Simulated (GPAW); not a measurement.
# X-ray absorption near the L₃ edge of Ag: what the core hole does

Ag in the hexagonal space group P6₃/mmc; a = 2.930 Å and c = 4.790 Å. Nearest to the absorbing atom are 12 Ag at 2.93 Å. GPAW gave the spectrum, with LDA and dipole transitions into the empty bands. Each line is drawn as a Gaussian of 2.4 eV full width that widens to 3.5 eV at 25 eV.

Both curves are for the same site and scaled to the same mean over the first 20 eV, so a change of the whole doesn't show. Each counts energy from its own Fermi level.

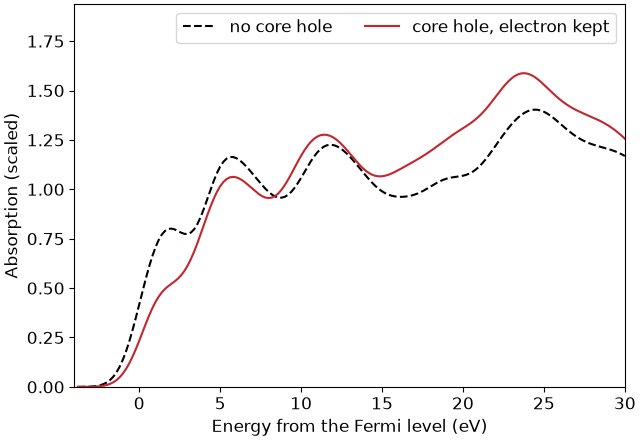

With the hole, the first 6 eV of the scaled curve hold 20 % less weight than without it. Point by point the curves differ by up to 19 % of the greatest height. In a metal the hole can pull levels below the Fermi level, where they fill and no longer absorb. Only the L₃ part is shown: the L₂ edge isn't added. The holes repeat every 5.6 Å, close enough that they may still act on each other. This is not the usual form of Ag, which has the space group Fm3̄m.

Unless a measurement is named, the values are calculated.

Measured cost of the runs behind these results (GPAW, LDA, Ag, cutoff 430 eV), all on 4 MPI ranks of Intel Xeon 6975P-C (Granite Rapids), shared host:

| run | atoms | k-mesh | spectrum's k-mesh | empty bands | core hole | wall time |
| --- | --- | --- | --- | --- | --- | --- |
| SCF | 2 | 10×10×5 | – | – | – | 7.2 s |
| core-level spectrum | 2 | 13×13×7 | 10×10×6 | 25 | – | 37 s |
| core-level spectrum | 8 | 6×6×6 | 6×6×6 | 88 | XCH | 3.3 min |
